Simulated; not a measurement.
# C₃H₁₀BN: single points with varied inputs, part 2 of 2

Gaussian basis; the settings change from run to run. Earlier steps stand in the parts before.

**6. B2GP-PLYP/def2-TZVPP**

Set apart from the defaults: charge +1, multiplicity 2, atoms shaken by 0.08 Å.

File in.yaml:

```yaml
crystal:
  periodic: [false, false, false]
  atoms:
    - {symbol: B, position_ang: [-1.489160, -1.575492, 0.734771]}
    - {symbol: N, position_ang: [-0.983847, -0.616894, -0.004623]}
    - {symbol: C, position_ang: [0.272976, 0.245723, 0.262197]}
    - {symbol: C, position_ang: [1.241421, -0.125750, -0.769217]}
    - {symbol: C, position_ang: [0.086374, 1.698043, 0.337830]}
    - {symbol: H, position_ang: [-0.898687, -1.827440, 1.849927]}
    - {symbol: H, position_ang: [-2.555302, -2.143517, 0.413427]}
    - {symbol: H, position_ang: [-1.204701, -0.501746, -1.035462]}
    - {symbol: H, position_ang: [0.538073, -0.262145, 1.029294]}
    - {symbol: H, position_ang: [2.317667, 0.240498, -0.765187]}
    - {symbol: H, position_ang: [1.382389, -1.349659, -0.731271]}
    - {symbol: H, position_ang: [0.926973, 0.075734, -1.904235]}
    - {symbol: H, position_ang: [-0.645592, 1.799348, 1.076577]}
    - {symbol: H, position_ang: [0.873273, 2.058293, 0.581743]}
    - {symbol: H, position_ang: [-0.332417, 1.965199, -0.805066]}
basis:
  gaussian: {orbitals: def2-TZVPP}
total_charge: 1
magnetization: {spin_polarized: true, initial_magnetization: 1}
hamiltonian: {xc: {name: B2GP-PLYP}}
output: {forces: true}
```

The run is started by

```
> dft run in.yaml --threads 4 --pin off --events-out ev --progress --plain --max-ram 10444MiB
```

Standard output, shortened:

```text
Functional definition: B2GP-PLYP
  name "B2GP-PLYP"
  cite "Karton, Tarnopolsky, Lamère, Schatz & Martin, J. Phys. Chem. A 112, 12868 (2008) doi:10.1021/jp801805p"
  cite "Becke, Phys. Rev. A 38, 3098 (1988) doi:10.1103/PhysRevA.38.3098"
  cite "Lee, Yang & Parr, Phys. Rev. B 37, 785 (1988) doi:10.1103/PhysRevB.37.785"
[...]
1706 factors; integrals over basis functions are off by at most 1.3e-3 eV
[...]
mean field -5414.91218595 eV, -198.9943524744 hartree, gradient 6.0e-6 eV, S^2 0.764521; 4 other end points of the search recorded, 0 dependent functions left out
5 core orbitals not correlated: weight in the atoms' cores, before any rotation towards them, 1.000 or more for the frozen orbitals, at most 0.000 for the correlated occupied ones
reference -5414.91232725 eV, -198.9943576671 hartree; 15, 14 occupied and 275, 276 virtual orbitals, 1706 factors
[...]
Atom 5 at    -0.898687    -1.827440     1.849927 Å, force    -0.615562    -0.155891    -1.866598 eV/Å
Atom 6 at    -2.555302    -2.143517     0.413427 Å, force     0.957059     0.923793     0.565623 eV/Å
Atom 7 at    -1.204701    -0.501746    -1.035462 Å, force     0.209476    -0.710060     1.286955 eV/Å
Atom 8 at     0.538073    -0.262145     1.029294 Å, force     2.044694    -2.064376     6.066636 eV/Å
Atom 9 at     2.317667     0.240498    -0.765187 Å, force    -1.555145     0.069932     0.900972 eV/Å
Atom 10 at     1.382389    -1.349659    -0.731271 Å, force    -0.177914     3.043460    -0.260243 eV/Å
Atom 11 at     0.926973     0.075734    -1.904235 Å, force     0.331794    -0.216628     2.538396 eV/Å
Atom 12 at    -0.645592     1.799348     1.076577 Å, force    -1.239876     1.269661     0.866221 eV/Å
Atom 13 at     0.873273     2.058293     0.581743 Å, force     9.683299     5.035827     2.552235 eV/Å
Atom 14 at    -0.332417     1.965199    -0.805066 Å, force     1.258094     0.081344     3.420337 eV/Å
Dipole moment:    -0.259014    -0.272965    -0.128061 e Å
```

It took 37 s on 4 threads of Arm Neoverse V2, shared host; peak memory 1.6 GiB.

Largest force 13.308 eV/Å, ⟨S²⟩ 0.765.

**7. RPA/ANO-RCC-VTZP**

Set apart from the defaults: correlated electrons set to all, high accuracy.

File in.yaml:

```yaml
crystal:
  periodic: [false, false, false]
  atoms:
    - {symbol: B, position_ang: [-1.514054, -1.528945, 0.793860]}
    - {symbol: N, position_ang: [-0.906048, -0.622908, -0.054926]}
    - {symbol: C, position_ang: [0.319643, 0.120459, 0.179059]}
    - {symbol: C, position_ang: [1.372205, -0.234110, -0.859788]}
    - {symbol: C, position_ang: [0.047260, 1.616484, 0.208373]}
    - {symbol: H, position_ang: [-1.007304, -1.759743, 1.855539]}
    - {symbol: H, position_ang: [-2.530786, -2.056633, 0.445193]}
    - {symbol: H, position_ang: [-1.327731, -0.422343, -0.951143]}
    - {symbol: H, position_ang: [0.676541, -0.192681, 1.164661]}
    - {symbol: H, position_ang: [2.305360, 0.300225, -0.667512]}
    - {symbol: H, position_ang: [1.577752, -1.305924, -0.853347]}
    - {symbol: H, position_ang: [1.032363, 0.041244, -1.863494]}
    - {symbol: H, position_ang: [-0.689665, 1.861071, 0.975293]}
    - {symbol: H, position_ang: [0.962815, 2.175551, 0.414697]}
    - {symbol: H, position_ang: [-0.340351, 1.957550, -0.757066]}
basis:
  gaussian: {orbitals: ANO-RCC-VTZP}
hamiltonian: {xc: {name: HF}}
correlation: {method: rpa, electrons: all}
accuracy: high
```

Launched as before.

Standard output:

```text
Functional definition: HF
  name "HF"
  cite "Fock, Z. Phys. 61, 126 (1930) doi:10.1007/BF01340294"
  parent pbe
  exchange = exact_x
  correlation = 0
5631 factors; integrals over basis functions are off by at most 3.2e-9 eV
mean field evaluation 1: about -5403.9753 eV, gradient 4.0e1 eV
mean field evaluation 2: about -5404.0965 eV, gradient 4.0e1 eV
mean field evaluation 4: about -5408.3688 eV, gradient 5.0e0 eV
mean field evaluation 8: about -5408.4434 eV, gradient 1.7e-4 eV
mean field -5408.44339011 eV, -198.7566286119 hartree, gradient 1.6e-8 eV, S^2 0.000000; 0 other end points of the search recorded, 0 dependent functions left out
reference -5408.44339011 eV, -198.7566286119 hartree; 20, 20 occupied and 270, 270 virtual orbitals, 5631 factors
Total energy: -5441.18330076 eV, -199.9597981363 hartree
Relativity: scalar
```

It took 90 s on 4 threads of Arm Neoverse V2, shared host; peak memory 3.8 GiB.

**8. B3LYP/def2-TZVPP**

Options: charge -1, multiplicity 2, the search for lower states set to light.

in.yaml: that of step 7 with these lines changed.

```diff
@@ -19,5 +19,7 @@
 basis:
-  gaussian: {orbitals: ANO-RCC-VTZP}
-hamiltonian: {xc: {name: HF}}
-correlation: {method: rpa, electrons: all}
-accuracy: high
+  gaussian: {orbitals: def2-TZVPP}
+total_charge: -1
+magnetization: {spin_polarized: true, initial_magnetization: 1}
+hamiltonian: {xc: {name: B3LYP}}
+scf: {lower_state_search: light}
+output: {forces: true}
```

Same command.

Standard output, shortened:

```text
Functional definition: B3LYP
  name "B3LYP"
  cite "Stephens, Devlin, Chabalowski & Frisch, J. Phys. Chem. 98, 11623 (1994) doi:10.1021/j100096a001"
  cite "Becke, Phys. Rev. A 38, 3098 (1988) doi:10.1103/PhysRevA.38.3098"
  cite "Lee, Yang & Parr, Phys. Rev. B 37, 785 (1988) doi:10.1103/PhysRevB.37.785"
  cite "Vosko, Wilk & Nusair, Can. J. Phys. 58, 1200 (1980) doi:10.1139/p80-159"
[...]
1454 factors; their error is unknown
[...]
mean field -5442.20123222 eV, -199.9972064275 hartree, gradient 1.5e-5 eV, S^2 0.751798; 6 other end points of the search recorded, 0 dependent functions left out
[...]
reference -5442.20156571 eV, -199.9972186832 hartree; 21, 20 occupied and 274, 275 virtual orbitals, 1454 factors
Total energy: -5442.20156571 eV, -199.9972186832 hartree
Atom 0 at    -1.514054    -1.528945     0.793860 Å, force    -0.718008    -1.759091     1.267511 eV/Å
[...]
Atom 5 at    -1.007304    -1.759743     1.855539 Å, force    -0.093401     0.056562     0.212528 eV/Å
Atom 6 at    -2.530786    -2.056633     0.445193 Å, force    -0.147131    -0.058649     0.017133 eV/Å
Atom 7 at    -1.327731    -0.422343    -0.951143 Å, force     0.141656    -0.000505    -0.015641 eV/Å
Atom 8 at     0.676541    -0.192681     1.164661 Å, force     0.013669     0.016921    -0.065148 eV/Å
Atom 9 at     2.305360     0.300225    -0.667512 Å, force     0.111832     0.024836    -0.058900 eV/Å
Atom 10 at     1.577752    -1.305924    -0.853347 Å, force    -0.015542    -0.143480     0.061297 eV/Å
Atom 11 at     1.032363     0.041244    -1.863494 Å, force    -0.068340     0.051636    -0.118177 eV/Å
Atom 12 at    -0.689665     1.861071     0.975293 Å, force    -0.028429    -0.021669    -0.008367 eV/Å
Atom 13 at     0.962815     2.175551     0.414697 Å, force     0.298348     0.275916     0.054364 eV/Å
Atom 14 at    -0.340351     1.957550    -0.757066 Å, force     0.041472    -0.010394     0.017387 eV/Å
Dipole moment:     0.769934     1.131937    -0.457691 e Å
```

It took 20 s on 4 threads of Arm Neoverse V2, shared host; peak memory 1.1 GiB.

Largest force 2.336 eV/Å, ⟨S²⟩ 0.752.

**9. SPW92/cc-pVDZ**

This run has density fitting with cc-pVTZ-jkfit, a grid of angular degree 23.

in.yaml: that of step 8 with these lines changed.

```diff
@@ -19,7 +19,3 @@
 basis:
-  gaussian: {orbitals: def2-TZVPP}
-total_charge: -1
-magnetization: {spin_polarized: true, initial_magnetization: 1}
-hamiltonian: {xc: {name: B3LYP}}
-scf: {lower_state_search: light}
-output: {forces: true}
+  gaussian: {orbitals: cc-pVDZ, fitting: {mean_field: cc-pVTZ-jkfit}, final_grid: {core_spheres: 8, valence_spheres: 7, degree: 23}}
+hamiltonian: {xc: {name: SPW92}}
```

The command is unchanged.

Standard output:

```text
Functional definition: SPW92
  name "SPW92"
  cite "Dirac, Proc. Camb. Phil. Soc. 26, 376 (1930) doi:10.1017/S0305004100016108"
  cite "Slater, Phys. Rev. 81, 385 (1951) doi:10.1103/PhysRev.81.385"
  cite "Perdew & Wang, Phys. Rev. B 45, 13244 (1992) doi:10.1103/PhysRevB.45.13244"
  exchange = slater_x
  correlation = pw_c
695 factors; integrals over basis functions are off by at most 3.5e-2 eV
mean field evaluation 1: about -5375.0555 eV, gradient 7.7e1 eV
mean field evaluation 2: about -5343.2707 eV, gradient 1.3e2 eV
mean field evaluation 4: about -5389.6813 eV, gradient 8.0e0 eV
mean field evaluation 8: about -5389.8268 eV, gradient 2.1e-1 eV
mean field evaluation 16: about -5389.8269 eV, gradient 3.5e-5 eV
mean field -5389.82690916 eV, -198.0724855558 hartree, gradient 3.5e-5 eV, S^2 0.000000; 0 other end points of the search recorded, 0 dependent functions left out
reference -5389.82695439 eV, -198.0724872180 hartree; 20, 20 occupied and 100, 100 virtual orbitals, 695 factors
Total energy: -5389.82695439 eV, -198.0724872180 hartree
```

Wall time 0.3 s (4 threads of Arm Neoverse V2, shared host).

**10. B3LYP5/6-31G***

Options: atoms shaken by 0.15 Å, a grid of angular degree 11, high accuracy.

File in.yaml:

```yaml
crystal:
  periodic: [false, false, false]
  atoms:
    - {symbol: B, position_ang: [-1.584777, -1.543817, 0.806773]}
    - {symbol: N, position_ang: [-1.033655, -0.695906, -0.217703]}
    - {symbol: C, position_ang: [0.302673, -0.022166, 0.210431]}
    - {symbol: C, position_ang: [1.269457, -0.176457, -0.709798]}
    - {symbol: C, position_ang: [-0.234232, 1.475357, 0.164129]}
    - {symbol: H, position_ang: [-1.008032, -1.716206, 1.829576]}
    - {symbol: H, position_ang: [-2.330482, -2.213553, 0.573876]}
    - {symbol: H, position_ang: [-1.364152, -0.593678, -0.933178]}
    - {symbol: H, position_ang: [0.775705, -0.178030, 1.228456]}
    - {symbol: H, position_ang: [2.178166, 0.226404, -0.746892]}
    - {symbol: H, position_ang: [1.598375, -1.436004, -0.771861]}
    - {symbol: H, position_ang: [1.010839, 0.226050, -1.857005]}
    - {symbol: H, position_ang: [-0.893104, 1.804178, 1.050119]}
    - {symbol: H, position_ang: [1.002774, 2.016389, 0.447455]}
    - {symbol: H, position_ang: [-0.210596, 1.571245, -0.549109]}
basis:
  gaussian: {orbitals: "6-31G*", final_grid: {core_spheres: 5, valence_spheres: 4, degree: 11}}
hamiltonian: {xc: {name: B3LYP5}}
accuracy: high
```

Same command.

Standard output, shortened:

```text
Functional definition: B3LYP5
  name "B3LYP5"
  cite "Stephens, Devlin, Chabalowski & Frisch, J. Phys. Chem. 98, 11623 (1994) doi:10.1021/j100096a001"
  cite "Becke, Phys. Rev. A 38, 3098 (1988) doi:10.1103/PhysRevA.38.3098"
  cite "Lee, Yang & Parr, Phys. Rev. B 37, 785 (1988) doi:10.1103/PhysRevB.37.785"
  cite "Vosko, Wilk & Nusair, Can. J. Phys. 58, 1200 (1980) doi:10.1139/p80-159"
[...]
2372 factors; integrals over basis functions are off by at most 3.4e-9 eV
[...]
mean field -5425.89525332 eV, -199.3979727555 hartree, gradient 9.8e-8 eV, S^2 0.000000; 0 other end points of the search recorded, 0 dependent functions left out
reference -5425.89526156 eV, -199.3979730583 hartree; 20, 20 occupied and 75, 75 virtual orbitals, 2372 factors
Total energy: -5425.89526156 eV, -199.3979730583 hartree
```

Wall time 1.1 s (4 threads of Arm Neoverse V2, shared host); peak memory 0.33 GiB.

**11. All runs side by side**

| level | charge | multiplicity | geometry | functions | energy (eV) | time |
| --- | --- | --- | --- | --- | --- | --- |
| rPW86-PBE/cc-pVDZ | 0 | 1 | relaxed | 120 | -5450.082 | 22 s |
| RPA/aug-pcseg-2 | 0 | 1 | shaken | 460 | -5430.412 | 21 s |
| BCCD(T)/6-31G | 0 | 3 | shaken | 65 | -5409.153 | 7 s |
| rPW86-PBE/cc-pVTZ-DK | -1 | 2 | shaken | 290 | -5439.058 | 21 s |
| B2GP-PLYP/def2-TZVPP | 1 | 2 | shaken | 295 | -5423.907 | 37 s |
| RPA/ANO-RCC-VTZP | 0 | 1 | relaxed | 290 | -5441.183 | 90 s |
| B3LYP/def2-TZVPP | -1 | 2 | relaxed | 295 | -5442.202 | 20 s |
| SPW92/cc-pVDZ | 0 | 1 | relaxed | 120 | -5389.827 | 0.3 s |
| B3LYP5/6-31G* | 0 | 1 | shaken | 95 | -5425.895 | 1.1 s |

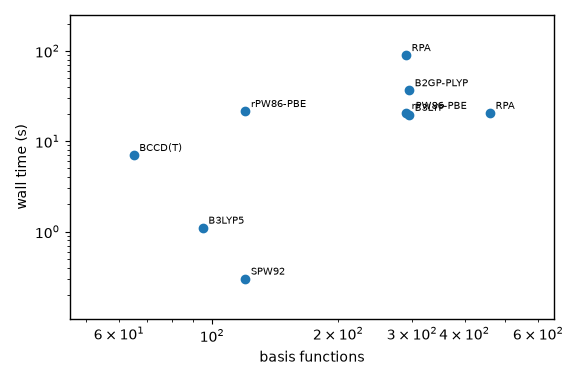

Wall time against the number of basis functions (shared host).

**12. Outcome**

The summary covers parts 1 to 2.

| quantity | value |
| --- | --- |
| runs | 9 |
| quickest | SPW92/cc-pVDZ, 0.3 s |
| slowest | RPA/ANO-RCC-VTZP, 90 s |
| spread of total energies, same state and geometry | 60.3 eV |

**Reading.** Run time spans a factor of 298, from SPW92/cc-pVDZ to RPA/ANO-RCC-VTZP. The jobs differ in tasks and options as well as level. Total energies at one charge and spin differ by 60 eV between levels, so only differences within one level mean anything. At the PBE0-D4/def2-TZVP geometry and in the same state, runs without warnings or point charges leave forces up to 0.63 eV/Å (rPW86-PBE/cc-pVDZ).
